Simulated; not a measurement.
# Cd₂SeS: electron bands by LDA and PBEsol

Cd₂SeS, trigonal, space group P3m1 (No. 156), a = 4.165 Å and c = 6.810 Å. The same cell and path were run with LDA and PBEsol. Each set has its zero at its own valence-band top.

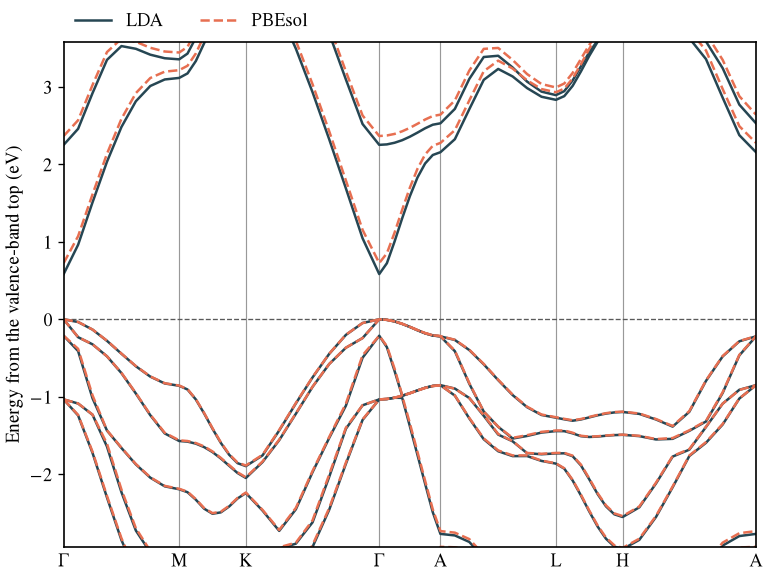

```
functional  gap on the path (eV)  smallest vertical gap (eV)  valence top  conduction bottom
       LDA                  0.58                        0.58            Γ                  Γ
    PBEsol                  0.73                        0.73            Γ                  Γ
```

PBEsol gives the widest gap on this path, 0.73 eV, and LDA the narrowest, 0.58 eV: 0.15 eV apart. Both band edges stay at the same points. The run leaves out spin–orbit coupling, which splits some of these bands by up to a few tenths of an eV. The run says nothing on whether this crystal structure is the stable one.

Unless a measurement is named, the values are calculated.

Measured cost of the runs behind these results (Cd2SeS, 4 atoms, k-mesh 9×9×4, cutoff 420 eV), all on 2 threads of AMD EPYC 9R45 (Zen 5), shared host:

| run | level | dense mesh | wall time |
| --- | --- | --- | --- |
| cell relaxation | PBEsol+D3(BJ) | – | 5 s |
| SCF, dense-mesh levels and bands, from a saved state | PBEsol+D3(BJ) | 18×18×10 | 16 s |
| SCF | LDA+D3(BJ) | – | 2.5 s |
| SCF, dense-mesh levels and bands, from a saved state | LDA+D3(BJ) | 18×18×10 | 15 s |
